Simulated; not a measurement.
# Run report: Li3Pb, single-point calculation

The run: single-point calculation of Li3Pb (slab, 12 atoms in the cell). Method and program: DFT, PBE, plane waves, PAW, no spin polarisation.

The structure derives from an entry of the Crystallography Open Database.

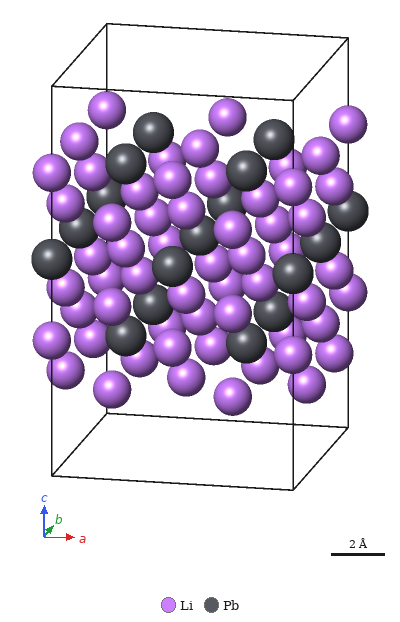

Fig. 1: The structure (spheres-only view of the 2 × 2 repeat of the cell, with the vacuum cut short, seen slightly off an axis).

Input file:
```yaml
crystal:
  lattice:
    - [4.7387871938, 0.0, 0.0]
    - [0.0, 4.7387871938, 0.0]
    - [0.0, 0.0, 23.3770713984]
  atoms:
    - { symbol: Li, position: [0.5, 0.0, 0.3221607749] }
    - { symbol: Li, position: [0.0, 0.5, 0.3221607749] }
    - { symbol: Li, position: [0.0, 0.0, 0.3991781541] }
    - { symbol: Pb, position: [0.5, 0.5, 0.3867462167] }
    - { symbol: Li, position: [0.0, 0.5, 0.4625381586] }
    - { symbol: Li, position: [0.5, 0.0, 0.4625381586] }
    - { symbol: Li, position: [0.5, 0.5, 0.5349302475] }
    - { symbol: Pb, position: [0.0, 0.0, 0.5369977065] }
    - { symbol: Li, position: [0.5, 0.0, 0.6052476257] }
    - { symbol: Li, position: [0.0, 0.5, 0.6052476257] }
    - { symbol: Li, position: [0.0, 0.0, 0.6837717536] }
    - { symbol: Pb, position: [0.5, 0.5, 0.6784828032] }
basis:
  ecutwfc: 420
kpoints:
  mp_grid: { grid: [7, 7, 1] }
hamiltonian:
  xc: pbe
scf:
  occupations: { method: gaussian, width: 0.1 }
  algorithm: density_mixing
output:
  forces: true
  eigenvalues: true
efield:
  axis: 3
  dipole_correction: true
  ramp_width: 0.04
```

Launch command:
```bash
dft run input.yaml --threads 2 --pin off --max-ram 4096MiB --backend cpu --events-out ev --progress --plain --runs-dir out
```

Log:
```
Engine: dft, aarch64-unknown-linux-gnu
Pseudopotentials: kind: paw
Pseudopotential: Li, paw, valence charge 3, recommended cutoff 420 eV (normal), Li.paw
Pseudopotential: Pb, paw, valence charge 14, recommended cutoff 420 eV (normal), Pb.paw
Functional definition: PBE
  parameter kappa = 0.804
  parameter beta = 0.06672455060314922
  exchange = pbe_x(kappa = kappa, mu = beta*pi^2/3)
  correlation = pbe_c(beta = beta)
Crystal: 12 atoms, lattice volume = 524.958 Å³
Basis set: ecut = 420 eV, 10215 PW (Γ), exchange–correlation on 64×64×320 points (8 copies of the dense FFT grid, shifted against one another)
Bands: 47, of which v1, the nominal top of the filled ones, is band 35 counted from 1 (34 counted from 0)
Symmetry: 8 space group operations
Space group: P4mm (ITA 99), of the structure as read, at distance tolerance 8.1e-5 Å
k-points: 10 of 49
Non-local potential: Li, projectors of the file, l = 0: 3, l = 1: 2, l = 2: 1
Non-local potential: Pb, projectors of the file, l = 0: 2, l = 1: 2, l = 2: 2, l = 3: 2
PAW form: soft (Blöchl's): semilocal exchange-correlation on the pseudo side does not see the compensation charge
PAW one-centre angular grid: Li, 110 points (default); XC on 64 Gauss nodes
PAW one-centre angular grid: Pb, 590 points (default); XC on 64 Gauss nodes
Initial density: superposition of atomic densities (neutral atoms: chi_scale 0, normalization atom), corrected by the library's trained network
Initial wavefunctions: pseudopotential atomic-orbital guess
Functional: x = pbe(κ = 0.804, μ = 0.2195149727645171), c = pbe(β = 0.06672455060314922)
SCF iter   1: F=—  HF=-37563.402905 eV  |F-HF|=—  |Δ(HF+E_count)|=         —  Δρ=1.42e-3  dr2=3.29e-1  ethr=1.77e-3  p=-0.160 e·Å  D=-5.51e-2 V/Å  ΔV_dip=1.29 eV  dr2_dipole=1.83e-1  V_vac-E_F(+/−)=3.96/2.67 eV  ⟨swp⟩=13.7  Hψ=2945  notcnv=0  defer=6
efield: sawtooth ramp at fractional position 0.9830 (placed from the atoms, in the widest stretch of the axis that holds none; the zero of the levels goes with the place), width 0.0400; the density the first Hamiltonian is built on has a dipole p = -0.160 e·Å; the dipole correction subtracts the counter field D = -5.51e-2 V/Å, which shifts the + side's vacuum level by +1.29 eV against the − side's; the planar-averaged density in the ramp window peaks in size at 1.5e-5 e/Å³
preconditioner: auto → LDOS  [metal: Δε(μ)=0.040 eV  Ē_g=6.046 eV  σ=0.100 eV  W_gap=0.22  n_scr=70 (ndim 8)  ℏωp=7.4 eV  f_vac=0.487  D(μ)=6.29/eV (n_scr^D=30)  β→1.0]
SCF iter   2: F=—  HF=-37563.389893 eV  |F-HF|=—  |Δ(HF+E_count)|=   1.30e-2  Δρ=8.29e-4  dr2=7.50e-3  ethr=4.76e-4  p=-0.145 e·Å  D=-5.01e-2 V/Å  ΔV_dip=1.17 eV  dr2_dipole=3.10e-3  V_vac-E_F(+/−)=3.93/2.75 eV  ⟨swp⟩=1.6  Hψ=561  notcnv=0  defer=36
SCF iter   3: F=—  HF=-37563.390082 eV  |F-HF|=—  |Δ(HF+E_count)|=   1.89e-4  Δρ=5.37e-4  dr2=3.55e-3  ethr=1.09e-5  p=-0.138 e·Å  D=-4.75e-2 V/Å  ΔV_dip=1.11 eV  dr2_dipole=5.48e-4  V_vac-E_F(+/−)=3.93/2.82 eV  ⟨swp⟩=2.0  Hψ=710  notcnv=0  defer=36
SCF iter   4: F=—  HF=-37563.389446 eV  |F-HF|=—  |Δ(HF+E_count)|=   6.36e-4  Δρ=1.18e-4  dr2=1.79e-4  ethr=5.15e-6  p=-0.137 e·Å  D=-4.71e-2 V/Å  ΔV_dip=1.10 eV  dr2_dipole=4.28e-5  V_vac-E_F(+/−)=3.93/2.83 eV  ⟨swp⟩=2.0  Hψ=669  notcnv=0  defer=36
SCF iter   5: F=—  HF=-37563.389450 eV  |F-HF|=—  |Δ(HF+E_count)|=   4.71e-6  Δρ=4.27e-5  dr2=2.35e-5  ethr=2.60e-7  p=-0.135 e·Å  D=-4.64e-2 V/Å  ΔV_dip=1.09 eV  dr2_dipole=1.39e-9  V_vac-E_F(+/−)=3.94/2.85 eV  ⟨swp⟩=2.0  Hψ=670  notcnv=0  defer=36
SCF iter   6: F=—  HF=-37563.389489 eV  |F-HF|=—  |Δ(HF+E_count)|=   3.88e-5  Δρ=1.51e-5  dr2=1.78e-6  ethr=3.40e-8  p=-0.134 e·Å  D=-4.63e-2 V/Å  ΔV_dip=1.08 eV  dr2_dipole=7.79e-9  V_vac-E_F(+/−)=3.94/2.86 eV  ⟨swp⟩=2.0  Hψ=696  notcnv=0  defer=34
SCF iter   7: F=—  HF=-37563.389490 eV  |F-HF|=—  |Δ(HF+E_count)|=   7.42e-7  Δρ=5.37e-6  dr2=3.16e-7  ethr=2.58e-9  p=-0.134 e·Å  D=-4.62e-2 V/Å  ΔV_dip=1.08 eV  dr2_dipole=4.94e-8  V_vac-E_F(+/−)=3.94/2.86 eV  ⟨swp⟩=2.0  Hψ=681  notcnv=0  defer=33
SCF iter   8: F=-37563.389490 eV  HF=-37563.389490 eV  |F-HF|=1.03e-8  |Δ(HF+E_count)|=   1.26e-7  Δρ=1.69e-6  dr2=3.91e-8  ethr=1.45e-10  p=-0.134 e·Å  D=-4.62e-2 V/Å  ΔV_dip=1.08 eV  dr2_dipole=2.58e-9  V_vac-E_F(+/−)=3.94/2.86 eV  ⟨swp⟩=15.7  Hψ=2467  notcnv=0
SCF 1 converged in 8 iterations: F = -37563.389490 eV  dr2 = 3.91e-8
  greatest PAW one-centre occupation: 1.000 electrons in one spin orbital (limit 2), on the Li atom at site 1 (counted from 0), in its partial waves of l = 0
```

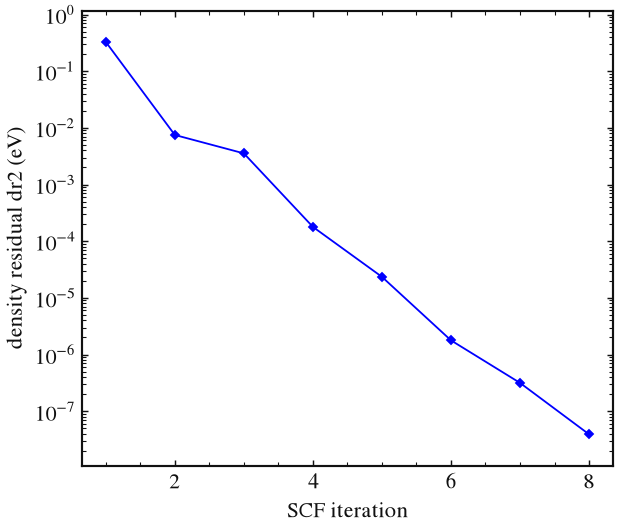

Fig. 2: Convergence of the self-consistent field: density residual dr2 against the SCF iteration. The residual falls at every step.

```
SCF converged after 8 iterations
Free energy (F): -37563.389490 eV
Harris-Foulkes:  -37563.389490 eV  (|F-HF|=1.03e-8)
Internal energy: -37563.358844 eV  (E = F + TS)
E sigma→0 (E₀):  -37563.374167 eV
Entropy (-TS):   -0.030646 eV (-2.554 meV/atom)
Fermi energy:    0.483317 eV
Dipole field:    D = -0.046180 V/Å  (p = -0.133974 e·Å, saw-weighted, corrected)
Work function:   Φ+ = 3.9430 eV   Φ− = 2.8635 eV
Levels:          The Fermi level and band energies are counted from a zero that moves with the ramp; work functions are not
--- Per-component energies (eV) ---
  E_band       = -1362.155879
  E_kinetic    = 1066.219099
  E_local      = -29538.021657  (includes V_loc(G=0)·N_el)
  E_nonlocal   = 748.884093
  E_hartree    = 14004.879270
  E_xc         = -753.015374
  E_vxc        = -515.142404  (∫ρ·V_xc dr)
  E_paw        = -31415.326578  (= ΣΔE_a)
  E_vpaw       = -1134.846042  (= ΣTr[D̂ρ^β])
  E_aug_tail   = 0.000238  (compensation charges beyond the density's cutoff)
  E_efield     = 0.003093  (sawtooth field / dipole correction)
  E_vefield    = 0.999192  (∫n·V_field dr)
  E_ewald      = 8323.018971
  E_smearing   = -0.030646  (= −TS)
  E_closure    = 0.000000  (closes the sum)
  Σ components = -37563.389490   (vs F -37563.389490, Δ=0.00e0)
--- Forces (eV/Å), atoms counted from 1 ---
  atom   1  Li     0.00000000     0.00000000    -0.00056468
  atom   2  Li    -0.00000000     0.00000000    -0.00056468
  atom   3  Li     0.00000000     0.00000000     0.00040683
  atom   4  Pb    -0.00000000     0.00000000    -0.00198252
  atom   5  Li     0.00000000    -0.00000000    -0.00058854
  atom   6  Li    -0.00000000     0.00000000    -0.00058854
  atom   7  Li     0.00000000     0.00000000     0.00320473
  atom   8  Pb     0.00000000     0.00000000     0.00019908
  atom   9  Li     0.00000000     0.00000000    -0.00099840
  atom  10  Li    -0.00000000    -0.00000000    -0.00099840
  atom  11  Li     0.00000000     0.00000000     0.00307532
  atom  12  Pb    -0.00000000    -0.00000000    -0.00059772
  max |Σ_I F_I| component: 2.47e-6 eV/Å
--- Band table (eV; the first three rows and the last of 10) ---
  k-point 0: bands = ["-46.5534", "-46.4634", "-46.4591", "-46.1343", "-45.9683", "-45.7188", "-45.7149", "-45.4921", "-45.4878", "-15.9693", "-15.9693", "-15.9671", "-15.9653", "-15.9525", "-15.7994", "-15.7883", "-15.7883", "-15.7696", "-15.7691", "-15.7543", "-15.7498", "-15.7498", "-15.7197", "-15.7174", "-8.1943", "-7.8645", "-7.4797", "-1.8452", "-0.8058", "-0.5950", "-0.5950", "0.1726", "0.1726", "0.3621", "1.3744", "1.3744", "1.5143", "1.7412", "2.4714", "3.0661", "3.3796", "3.7733", "3.9241", "4.0671", "4.1253", "4.1253", "4.5229"]
  k-point 1: bands = ["-46.5534", "-46.4632", "-46.4593", "-46.1343", "-45.9682", "-45.7187", "-45.7152", "-45.4919", "-45.4880", "-15.9698", "-15.9692", "-15.9661", "-15.9635", "-15.9533", "-15.7973", "-15.7884", "-15.7881", "-15.7687", "-15.7669", "-15.7557", "-15.7499", "-15.7494", "-15.7187", "-15.7185", "-8.1302", "-7.8192", "-7.4613", "-1.8037", "-1.3123", "-0.6925", "-0.4697", "-0.4607", "0.2935", "0.4358", "0.8491", "1.4570", "1.6943", "2.1396", "2.6580", "3.0485", "3.3935", "3.8818", "4.0757", "4.2053", "4.2578", "4.4055", "4.8005"]
  k-point 2: bands = ["-46.5534", "-46.4626", "-46.4599", "-46.1342", "-45.9682", "-45.7182", "-45.7157", "-45.4913", "-45.4886", "-15.9707", "-15.9690", "-15.9660", "-15.9575", "-15.9554", "-15.7931", "-15.7886", "-15.7878", "-15.7660", "-15.7624", "-15.7584", "-15.7500", "-15.7489", "-15.7208", "-15.7160", "-7.9591", "-7.7131", "-7.4351", "-2.0271", "-1.9363", "-1.2083", "-0.9135", "-0.0722", "0.1275", "0.6204", "0.7996", "1.4102", "1.5944", "2.5322", "2.8047", "3.1500", "3.3124", "3.6693", "3.8020", "4.1671", "4.1780", "4.4608", "4.7426"]
  k-point 9: bands = ["-46.5534", "-46.4613", "-46.4611", "-46.1341", "-45.9679", "-45.7172", "-45.7170", "-45.4901", "-45.4899", "-15.9711", "-15.9711", "-15.9608", "-15.9576", "-15.9468", "-15.7884", "-15.7883", "-15.7767", "-15.7642", "-15.7608", "-15.7494", "-15.7494", "-15.7462", "-15.7274", "-15.7099", "-7.4449", "-7.4159", "-7.2161", "-1.9357", "-1.9340", "-1.6135", "-1.4226", "-1.1590", "-0.7911", "-0.7155", "-0.6293", "-0.0005", "0.3977", "2.2228", "2.4730", "3.0715", "3.2567", "3.7621", "4.2430", "4.6004", "4.7873", "5.1334", "5.4211"]
```

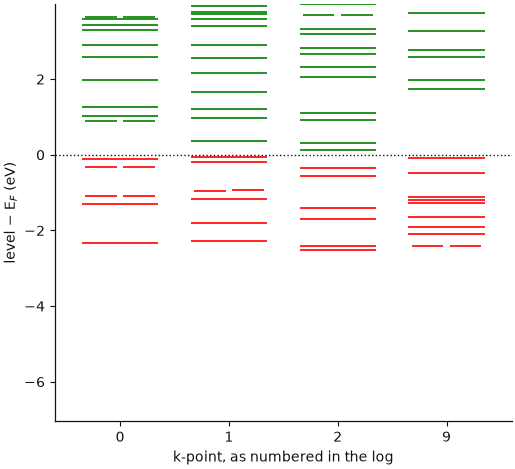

Fig. 3: Kohn–Sham levels near the Fermi level (dotted) at the few k-points that the log prints; levels within 0.02 eV of each other stand side by side. The system is metallic on the full mesh.

Summary:

```tsv
quantity	value
outcome	converged
electrons treated	69
free energy	−37563.3895 eV
Fermi energy	0.483 eV
gap on the k-point mesh	none (metallic)
largest force (length of the vector)	0.003 eV/Å
hardware	2 threads of Arm Neoverse V2, 24 GiB of memory available, shared host
wall time	10 s (CPU time 20 s)
peak memory	0.71 GiB
```

Notes:

Settings chosen away from the usual ones: scf.algorithm set to density_mixing. Spin–orbit coupling is left out, which matters for Pb.
